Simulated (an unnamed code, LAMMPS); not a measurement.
# Amorphous SiO2 (96 atoms), relaxed: functionals compared

Which bonds does the relaxation leave, and how do the Kohn-Sham gap, forces and pressure change with functional?

Calculated with the unnamed code: Kohn-Sham DFT, PBE, PAW (set soft_2), plane waves; cutoff 420 eV, Γ point, fermi-dirac smearing of 0.025 eV.

**The cell**

Density at the start: 2.00 g/cm³. The cell holds 96 atoms: 32 Si and 64 O. Its edges and angles: a = 11.687 Å, b = 11.687 Å, c = 11.687 Å, α = 90.0°, β = 90.0°, γ = 90.0°. 96 atoms (32 Si, 64 O) placed at random at 2 g/cm³, melted at 5000 K for 10 ps at fixed volume with the Vashishta potential (Vashishta, Kalia, Rino and Ebbsjo, Phys. Rev. B 41, 12197 (1990)). Quenched from 5000 K to 300 K at 50 K/ps and fixed volume, held 5 ps, then minimised at fixed cell.

The atoms were relaxed with PBE. The walk converged after 11 steps, with a largest force component of 0.0189 eV/Å; it began at an r.m.s. force component of 0.79 eV/Å. The energy fell by 30.0 meV an atom.

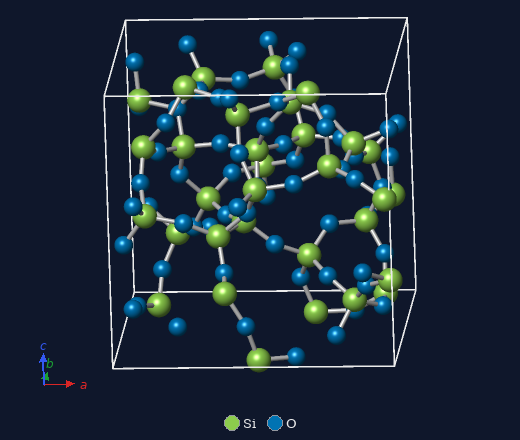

The relaxed cell. Bonds to atoms that aren't drawn are left out.

The input of the reference single point:

```yaml
crystal:
  lattice:
    - [11.6871, 0.0, 0.0]
    - [0.0, 11.6871, 0.0]
    - [0.0, 0.0, 11.6871]
  atoms:
    - { symbol: Si, position: [0.0996, 0.40356, 0.6986] }
    - { symbol: Si, position: [0.44044, 0.49663, 0.39899] }
    - { symbol: Si, position: [0.4503, 0.24967, 0.85813] }
    - { symbol: Si, position: [0.48772, 0.55737, 0.6419] }
    [... 90 atom lines left out ...]
    - { symbol: O, position: [0.11515, 0.85807, 0.12254] }
    - { symbol: O, position: [0.51131, 0.93666, 0.93905] }
kpoints:
  mp_grid: { grid: [1, 1, 1] }
hamiltonian:
  xc: pbe
scf:
  occupations: { method: fermi_dirac, width: 0.025 }
output:
  forces: true
  stress: true
  populations: true
  dos:
    method: { smearing: { sigma: 0.08 } }
    de: 0.05
    projected: { site_lists: { O: [O], Si: [Si] } }
  eigenvalues: true
  write_density: true
  write_potential: true
  volumetric_format: npy
```

**Bonds after relaxation**

Bonds by pair of elements; cutoffs follow the first minimum of g(r), held within bounds set by covalent radii, and pairs that aren't listed don't count as bonded:

```
pair A-B  cutoff (Å)  bonds  mean length (Å)  spread (Å)  shortest (Å)  B about A  A about B
    O-Si        2.16    128             1.64       0.046          1.53          2          4
```

How many atoms have how many bonded neighbours:

```
element  mean  1   2  3   4
      O     2  2  60  2   0
     Si     4  0   0  0  32
```

**Beside experiment**

**What experiment says.** A silica glass plate was measured by high-energy x-ray diffraction at 20 K and the Si-O distance was taken from the first PDF peak (“Polyhedral units and network connectivity in calcium aluminosilicate glasses from high-energy x-ray diffraction”, 2000, arxiv:cond-mat/0007490): nearest Si–O distance 1.61 Å; number of O about Si 4. The nearest silicon-silicon distance in amorphous silica was obtained by fitting a symmetric peak to the measured radial distribution (as quoted in “New insights into the origin of the first sharp diffraction peak in amorphous silica from an analysis of chemical and radial ordering”, 2024, arxiv:2403.10632): nearest Si–Si distance 3.08 Å; nearest O–O distance 2.63 Å. The mean Si-O-Si angle was obtained by reanalysing earlier high-energy photon diffraction data in combination with published neutron diffraction data on silica glass (“Bond angle distribution in amorphous germania and silica”, 1996, arxiv:chem-ph/9603004): Si–O–Si angle 148.3 °.

Calculation beside experiment:

```
              quantity  measured  this cell  difference                 method of the measurement
 nearest Si–O distance    1.61 Å     1.64 Å      +1.8 %         high-energy XRD, PDF Gaussian fit
nearest Si–Si distance    3.08 Å     3.12 Å      +1.3 %     diffraction, Gaussian radial peak fit
  nearest O–O distance    2.63 Å     2.67 Å      +1.5 %     diffraction, Gaussian radial peak fit
  number of O about Si         4          4      +0.0 %         high-energy XRD, PDF Gaussian fit
         Si–O–Si angle   148.3 °      144 °      -2.8 %  x-ray and neutron diffraction, model fit
```

The cell differs from the measured distances by up to 1.8 %, neighbour counts by up to 0.0 % and angles by up to 2.8 %. Distances of this cell are positions of the first main peak of g(r), or bond means where the peak is narrow; means over all bonds within a cutoff lie farther out for broad shells. The network comes from the model that made the cell; in DFT 0 of its 127 bonded pairs passed out of the cutoffs and 1 came within them. Our coordination numbers hang on a cutoff, and experiments count neighbours in their own ways.

**Levels of theory**

Single points at the relaxed geometry:

| functional | k-mesh | Kohn-Sham gap (eV) | pressure (GPa) | r.m.s. force component (eV/Å) | SCF cycles | time |
| --- | --- | --- | --- | --- | --- | --- |
| PBE | 1×1×1 | 2.295 | -1.03 | 0.006 | 9 | 13 s |
| HSE06 | 1×1×1 | 3.890 | -5.19 | 0.186 | 17 | 3.3 min |
| r2SCAN | 1×1×1 | 2.868 | -5.04 | 0.157 | 9 | 35 s |
| PBEsol | 1×1×1 | 2.290 | -3.05 | 0.062 | 10 | 16 s |

The gap is that between the highest filled and lowest empty Kohn-Sham level on the run's k-points. Cutoffs: 420 eV for PBE, HSE06 and PBEsol; 500 eV for r2SCAN. Times come from shared hosts and are rough.

**Findings**

By these cutoffs 94 % of O atoms have 2 and 100 % of Si atoms have 4 neighbours. The Kohn-Sham gap is 2.29 eV with PBE on the 1×1×1 mesh. On the 1×1×1 mesh HSE06 changes the gap by +1.60 eV against PBE. On the reference's mesh the gap changes with r2SCAN by +0.57 eV and PBEsol by under 0.01 eV. Against the reference the pressure changes with HSE06 by -4.2 GPa, r2SCAN by -4.0 GPa and PBEsol by -2.0 GPa; a negative change means a smaller volume than PBE would take.

Limits: All single points share the geometry relaxed with PBE. The density was set when the cell was made, as one point of a scan, and needn't be that of the real material. One sample; tail or defect levels can set the gap of a disordered cell. The quench rate of 50 K/ps is many orders above laboratory rates, so the cell is likely richer in defects and strain than a real sample. The network of bonds at the start is that of the classical potential that made the cell, and needn't be the one that DFT or experiment would give. In some runs the program notes that the exchange-correlation potential is rough where the density is thin, the exchange threshold is loose for the stress and the SCF threshold is loose for the stress.

Wall times in the study that this comes from, which may hold more runs than are used here (SiO2, 96 atoms), on shared hosts:

| program | run | level | k-mesh | cutoff | hardware | wall time |
| --- | --- | --- | --- | --- | --- | --- |
| unnamed code | SCF | PBE | 1×1×1 | 420 eV | 4 threads of Intel Xeon Platinum 8488C (Sapphire Rapids) | 19 s |
| unnamed code | relaxation of atoms | PBE | 1×1×1 | 420 eV | 4 threads of Intel Xeon Platinum 8488C (Sapphire Rapids) | 84 s |
| unnamed code | SCF and DOS | PBE | 1×1×1 | 420 eV | 4 threads of Intel Xeon Platinum 8488C (Sapphire Rapids) | 13 s |
| unnamed code | SCF and DOS | HSE06 | 1×1×1 | 420 eV | 4 threads of Intel Xeon Platinum 8488C (Sapphire Rapids) | 3.3 min |
| unnamed code | SCF and DOS | r2SCAN | 1×1×1 | 500 eV | 4 threads of Intel Xeon Platinum 8488C (Sapphire Rapids) | 35 s |
| unnamed code | SCF and DOS | PBEsol | 1×1×1 | 420 eV | 4 threads of Intel Xeon Platinum 8488C (Sapphire Rapids) | 16 s |

[Logs are printed without paths, hosts, clocks, repeated set-up lines and the standing remarks that a program may print on its own settings, such as how far it seeks lower states.]

[Hosts, paths, dates, database ids (printed as entryN), source tags and the programs' standing remarks are cut or masked in the printed files.]
